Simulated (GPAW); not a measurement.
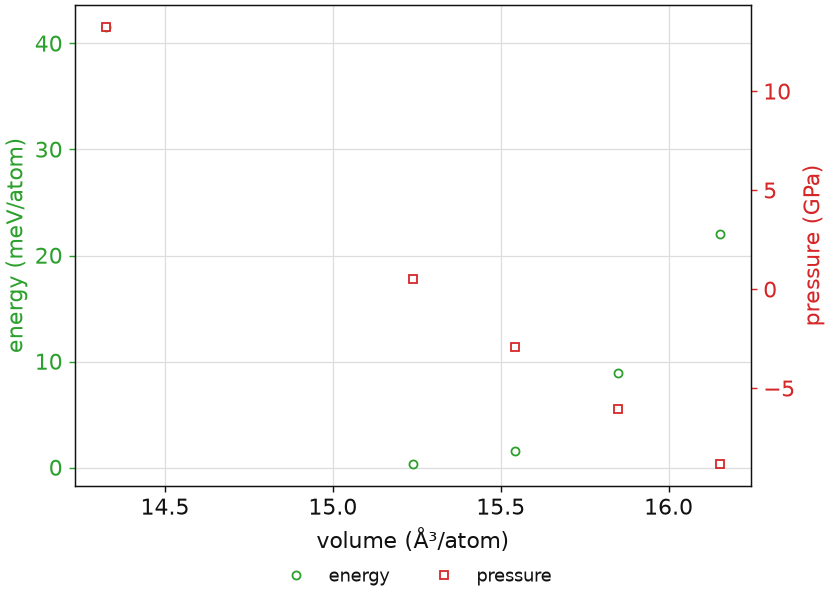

The figure shows the energy and pressure against volume for Ti₂Rh, space group I4/mmm (No. 139).

Structure:
```
Rh Ti
1.0
    -1.52600    1.52600    4.90797
     1.52600   -1.52600    4.90797
     1.52600    1.52600   -4.90797
Rh Ti
1 2
Direct
  0.00000 0.00000 0.00000
  0.33842 0.33842 0.00000
  0.66158 0.66158 0.00000
```

Method: PAW DFT in plane waves, on a grid or in atomic orbitals, no spin polarisation; energies at scaled volumes of the given cell, shape and fractions fixed, counted from the fit's minimum, third-order Birch-Murnaghan fit (GPAW 26.7.0). Level: r2SCAN.

- k mesh: 8×8×8
- occupations: Fermi–Dirac
- smearing width: 0.05 eV
- potentials: GPAW PAW data sets (gpaw data 1.2.1)
- wave cutoff: 600 eV
- program settings: basis pw

The points at volume 14.63 Å³/atom and 14.93 Å³/atom are left out of the plot. What values does the calculation give there?

| volume (Å³/atom) | energy (meV/atom) | pressure (GPa) |
| --- | --- | --- |
| 14.63 | 19.65 | 8.56 |
| 14.93 | 6.05 | 4.32 |

Limits of the calculation: coarse k mesh; the fit and the printed pressures don't fully agree, or the minimum lies near the end of the range; shape and atomic fractions are frozen while scaling, which makes layered, chain and framework solids too stiff.

The r2SCAN equation of state behind this (3 atoms in its input) needed 11 min on 4 MPI ranks of Arm Neoverse V2. The host was shared with other jobs, which can slow a run.
